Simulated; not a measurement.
# AlH₄+ (triplet): one geometry, many settings at scale of all distances = 1.976

What do other methods and options give for AlH₄+ (triplet) at this geometry, and how long do they take?

Program: an electronic-structure code, Gaussian basis. Level of theory: the settings change from run to run. These are calculated values, not measurements.

13 further runs of the same task are left out: 12 that didn't finish, 1 set aside as unsound or not needed.

### Step 1. The geometry

The geometry derives from a PBE0/def2-TZVP stationary point (not a proven minimum). All distances are scaled together.

5 atoms, charge 1, spin multiplicity 3.

Atoms are counted from 1 here; the program's logs count them from 0.

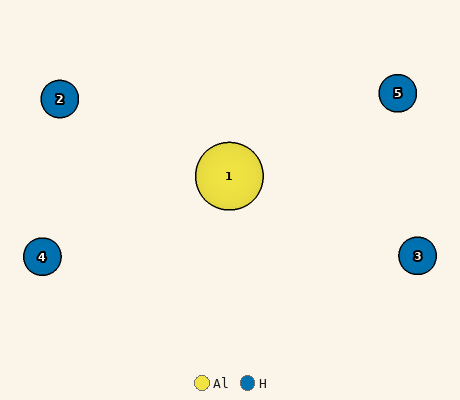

The geometry (aluminium yellow, hydrogen blue); atoms are numbered from 1 in the order of the file.

### Step 2. CASSCF(2,3)/def2-mTZVP

in.yaml

```yaml
crystal:
  periodic: [false, false, false]
  atoms:
    - {symbol: Al, position_ang: [0.000000, 0.000000, 0.000000]}
    - {symbol: H, position_ang: [1.227451, 2.787008, 1.236810]}
    - {symbol: H, position_ang: [-1.234908, -2.781054, 1.242775]}
    - {symbol: H, position_ang: [-1.244673, 2.773357, -1.250213]}
    - {symbol: H, position_ang: [1.252129, -2.779311, -1.229372]}
basis:
  gaussian: {orbitals: def2-mTZVP}
total_charge: 1
magnetization: {spin_polarized: false, initial_magnetization: 2}
correlation: {active_space: {window: {electrons: 2, orbitals: 3}}}
output: {forces: true}
```

Launch:

```
dft run in.yaml --threads 1 --pin off --events-out ev --progress --plain --max-ram 2393MiB
```

Output:

```text
Functional definition: HF
  name "HF"
  cite "Fock, Z. Phys. 61, 126 (1930) doi:10.1007/BF01340294"
  parent pbe
  exchange = exact_x
  correlation = 0
340 factors; integrals over basis functions are off by at most 2.7e-4 eV
mean field evaluation 1: about -6622.2137 eV, gradient 4.2e0 eV
mean field evaluation 2: about -6622.2142 eV, gradient 4.2e0 eV
mean field evaluation 4: about -6622.5517 eV, gradient 4.6e-1 eV
mean field evaluation 8: about -6622.5573 eV, gradient 1.1e-3 eV
mean field evaluation 16: about -6622.5573 eV, gradient 7.3e-5 eV
mean field evaluation 32: about -6622.5573 eV, gradient 2.1e-6 eV
mean field evaluation 64: about -6624.5911 eV, gradient 4.0e-2 eV
mean field evaluation 96: about -6624.2449 eV, gradient 3.0e0 eV
mean field evaluation 128: about -6622.5558 eV, gradient 2.0e-1 eV
mean field -6625.44098718 eV, -243.4804653936 hartree, gradient 1.6e-6 eV, S^2 2.000000; 10 other end points of the search recorded, 0 dependent functions left out
reference -6625.44098718 eV, -243.4804653936 hartree; 9, 7 occupied and 25, 27 virtual orbitals, 340 factors
state -6625.44098718 eV, -243.4804653936 hartree
the calculation of the forces begins
Total energy: -6625.44098718 eV, -243.4804653936 hartree
Atom 0 at     0.000000     0.000000     0.000000 Å, force     0.000175    -0.056531     0.000136 eV/Å
Atom 1 at     1.227451     2.787008     1.236810 Å, force    -0.762505     0.058534    -0.767056 eV/Å
Atom 2 at    -1.234908    -2.781054     1.242775 Å, force    -0.019111    -0.034491     0.019186 eV/Å
Atom 3 at    -1.244673     2.773357    -1.250213 Å, force     0.762117     0.066953     0.766754 eV/Å
Atom 4 at     1.252129    -2.779311    -1.229372 Å, force     0.019324    -0.034464    -0.019019 eV/Å
Dipole moment:    -0.001281     0.413571    -0.000997 e Å
```

Wall time 0.85 s (1 thread of Arm Neoverse V2, shared host).

From the report: 9 determinants; active occupations 1.00, 1.00, 0.00. With so small a space the active step adds no correlation: the energy is the mean field's.

### Step 3. CISD/STO-3G

in.yaml: that of step 2 with these lines changed.

```diff
@@ -9,6 +9,6 @@
 basis:
-  gaussian: {orbitals: def2-mTZVP}
+  gaussian: {orbitals: STO-3G}
 total_charge: 1
 magnetization: {spin_polarized: false, initial_magnetization: 2}
-correlation: {active_space: {window: {electrons: 2, orbitals: 3}}}
-output: {forces: true}
+correlation: {active_space: {ras: {orbitals: [2, 2, 4], electrons: 6, max_holes: 2, max_particles: 2}, fixed_orbitals: true}}
+scf: {lower_state_search: light}
```

The command is unchanged.

Output:

```text
Functional definition: HF
  name "HF"
  cite "Fock, Z. Phys. 61, 126 (1930) doi:10.1007/BF01340294"
  parent pbe
  exchange = exact_x
  correlation = 0
131 factors; integrals over basis functions are off by at most 9.8e-5 eV
mean field evaluation 1: about -6537.8635 eV, gradient 1.1e1 eV
mean field evaluation 2: about -6537.8673 eV, gradient 1.1e1 eV
mean field evaluation 4: about -6531.9903 eV, gradient 8.2e0 eV
mean field evaluation 8: about -6542.9306 eV, gradient 8.3e-3 eV
mean field evaluation 16: about -6542.9305 eV, gradient 1.6e-6 eV
mean field evaluation 32: about -6542.9305 eV, gradient 5.3e-3 eV
mean field evaluation 64: about -6542.9267 eV, gradient 1.1e-2 eV
mean field -6542.93047089 eV, -240.4482598477 hartree, gradient 3.6e-6 eV, S^2 2.000000; 6 other end points of the search recorded, 0 dependent functions left out
reference -6542.93047089 eV, -240.4482598477 hartree; 9, 7 occupied and 4, 6 virtual orbitals, 131 factors
state -6551.45342454 eV, -240.7614726173 hartree
Total energy: -6551.45342454 eV, -240.7614726173 hartree
```

Wall time 0.09 s (1 thread of Arm Neoverse V2, shared host).

From the report: 184 determinants.

### Step 4. CASCI(2,5)/cc-pVDZ

in.yaml: that of step 3 with these lines changed.

```diff
@@ -9,6 +9,7 @@
 basis:
-  gaussian: {orbitals: STO-3G}
+  gaussian: {orbitals: cc-pVDZ}
 total_charge: 1
 magnetization: {spin_polarized: false, initial_magnetization: 2}
-correlation: {active_space: {ras: {orbitals: [2, 2, 4], electrons: 6, max_holes: 2, max_particles: 2}, fixed_orbitals: true}}
-scf: {lower_state_search: light}
+correlation: {active_space: {window: {electrons: 2, orbitals: 5}, fixed_orbitals: true, states: [{multiplicity: 3, weights: [1, 1, 1, 1]}], root: 1}}
+scf: {lower_state_search: off}
+output: {forces: true}
```

Same command.

Output, shortened:

```text
Functional definition: HF
  name "HF"
  cite "Fock, Z. Phys. 61, 126 (1930) doi:10.1007/BF01340294"
  parent pbe
[...]
659 factors; integrals over basis functions are off by at most 1.8e-7 eV
[...]
mean field -6624.92193354 eV, -243.4613905243 hartree, gradient 2.5e-6 eV, S^2 2.000000; 0 other end points of the search recorded, 0 dependent functions left out
reference -6624.92193354 eV, -243.4613905243 hartree; 9, 7 occupied and 29, 31 virtual orbitals, 659 factors
state -6624.92193614 eV, -243.4613906197 hartree
state -6619.69328467 eV, -243.2692412224 hartree
state -6619.60268688 eV, -243.2659118150 hartree
state -6616.13384509 eV, -243.1384342304 hartree
[...]
WARN: the results are in doubt because the forces break the atoms' symmetry
Total energy: -6619.69328467 eV, -243.2692412224 hartree
Atom 0 at     0.000000     0.000000     0.000000 Å, force     1.133775     0.003520     0.003401 eV/Å
Atom 1 at     1.227451     2.787008     1.236810 Å, force    -0.643638    -0.927790    -0.577548 eV/Å
Atom 2 at    -1.234908    -2.781054     1.242775 Å, force     0.082256    -0.231483    -0.061535 eV/Å
Atom 3 at    -1.244673     2.773357    -1.250213 Å, force     0.080447     0.231988     0.062023 eV/Å
Atom 4 at     1.252129    -2.779311    -1.229372 Å, force    -0.652840     0.923766     0.573659 eV/Å
Dipole moment:    -1.560445    -0.004845    -0.004681 e Å
In doubt: the forces break the atoms' symmetry
Checks for a lower state left out: starts, cluster_reference, orbital_swaps, neighbouring_geometries, increment
```

Wall time 0.94 s (1 thread of Arm Neoverse V2, shared host).

From the report: 25 determinants; active occupations (of the averaged states) 0.74, 0.51, 0.50, 0.24, 0.01. Mind the lines of doubt at the end of the log.

### Step 5. NEVPT4(SD)(2,3)/cc-pVDZ

in.yaml: that of step 4 with these lines changed.

```diff
@@ -12,4 +12,2 @@
 magnetization: {spin_polarized: false, initial_magnetization: 2}
-correlation: {active_space: {window: {electrons: 2, orbitals: 5}, fixed_orbitals: true, states: [{multiplicity: 3, weights: [1, 1, 1, 1]}], root: 1}}
-scf: {lower_state_search: off}
-output: {forces: true}
+correlation: {method: fic_nevpt4_sd, electrons: valence, active_space: {window: {electrons: 2, orbitals: 3}}}
```

The command is unchanged.

Output, shortened:

```text
Functional definition: HF
  name "HF"
  cite "Fock, Z. Phys. 61, 126 (1930) doi:10.1007/BF01340294"
  parent pbe
[...]
352 factors; integrals over basis functions are off by at most 4.4e-4 eV
[...]
mean field -6625.42182780 eV, -243.4797612995 hartree, gradient 8.7e-7 eV, S^2 2.000000; 10 other end points of the search recorded, 0 dependent functions left out
reference -6625.42182780 eV, -243.4797612995 hartree; 9, 7 occupied and 29, 31 virtual orbitals, 352 factors
state -6625.42182780 eV, -243.4797612995 hartree
state -6625.42182780 eV, -243.4797612995 hartree; corrected -6630.67280244 eV, -243.6727310583 hartree
state -6624.60697288 eV, -243.4498159335 hartree
state -6624.60697288 eV, -243.4498159335 hartree; corrected -6630.99278378 eV, -243.6844901556 hartree
state -6625.42182780 eV, -243.4797612995 hartree; corrected -6630.67280244 eV, -243.6727310583 hartree
state -6624.92193197 eV, -243.4613904666 hartree
state -6624.92193197 eV, -243.4613904666 hartree; corrected -6630.98055932 eV, -243.6840409150 hartree
state -6625.42182780 eV, -243.4797612995 hartree; corrected -6630.67280244 eV, -243.6727310583 hartree
WARN: 1 active orbitals are nearly empty or full. The corrections depend on them more than the energy does, and are more stable in an active space without them
Total energy: -6630.67280244 eV, -243.6727310583 hartree
```

Wall time 1.7 s (1 thread of Arm Neoverse V2, shared host).

From the report: 2 determinants; active occupations 1.00, 1.00, 0.00. The report marks this result as in doubt.

### Step 6. NEVPT2(6,8)/6-31G*

in.yaml: that of step 5 with these lines changed.

```diff
@@ -9,5 +9,5 @@
 basis:
-  gaussian: {orbitals: cc-pVDZ}
+  gaussian: {orbitals: "6-31G*", fitting: {mean_field: def2-universal-jkfit}}
 total_charge: 1
 magnetization: {spin_polarized: false, initial_magnetization: 2}
-correlation: {method: fic_nevpt4_sd, electrons: valence, active_space: {window: {electrons: 2, orbitals: 3}}}
+correlation: {method: sc_nevpt2, electrons: valence, active_space: {window: {electrons: 6, orbitals: 8}, states: [{multiplicity: 3, weights: [0.5, 0.5, 1, 1]}, {multiplicity: 5, weights: [1]}]}}
```

Launched as before.

Output, shortened:

```text
Functional definition: HF
  name "HF"
  cite "Fock, Z. Phys. 61, 126 (1930) doi:10.1007/BF01340294"
  parent pbe
[...]
200 factors; integrals over basis functions are off by at most 1.8e-1 eV
[...]
mean field -6624.82702189 eV, -243.4579025855 hartree, gradient 5.8e-6 eV, S^2 2.000000; 10 other end points of the search recorded, 0 dependent functions left out
reference -6624.82702189 eV, -243.4579025855 hartree; 9, 7 occupied and 18, 20 virtual orbitals, 200 factors
state -6630.97314117 eV, -243.6837683030 hartree
state -6630.97314117 eV, -243.6837683030 hartree
state -6630.97206711 eV, -243.6837288321 hartree
state -6626.80796153 eV, -243.5307007743 hartree
state -6630.97314117 eV, -243.6837683030 hartree; corrected -6631.04445951 eV, -243.6863892034 hartree
state -6630.97314117 eV, -243.6837683030 hartree; corrected -6631.04445950 eV, -243.6863892034 hartree
state -6630.97206711 eV, -243.6837288321 hartree; corrected -6631.04317409 eV, -243.6863419653 hartree
state -6626.80796153 eV, -243.5307007743 hartree; corrected -6626.97171297 eV, -243.5367185291 hartree
state -6630.96387584 eV, -243.6834278085 hartree
state -6630.96387584 eV, -243.6834278085 hartree; corrected -6631.03458524 eV, -243.6860263309 hartree
Total energy: -6630.02348295 eV, -243.6488690072 hartree
```

It took 11 s on 1 thread of Arm Neoverse V2, shared host.

From the report: 784 determinants; active occupations (of the averaged states) 1.69, 1.07, 0.99, 0.99, 0.96, 0.22, 0.03, 0.03.

(Continued in part 2 of 2.)
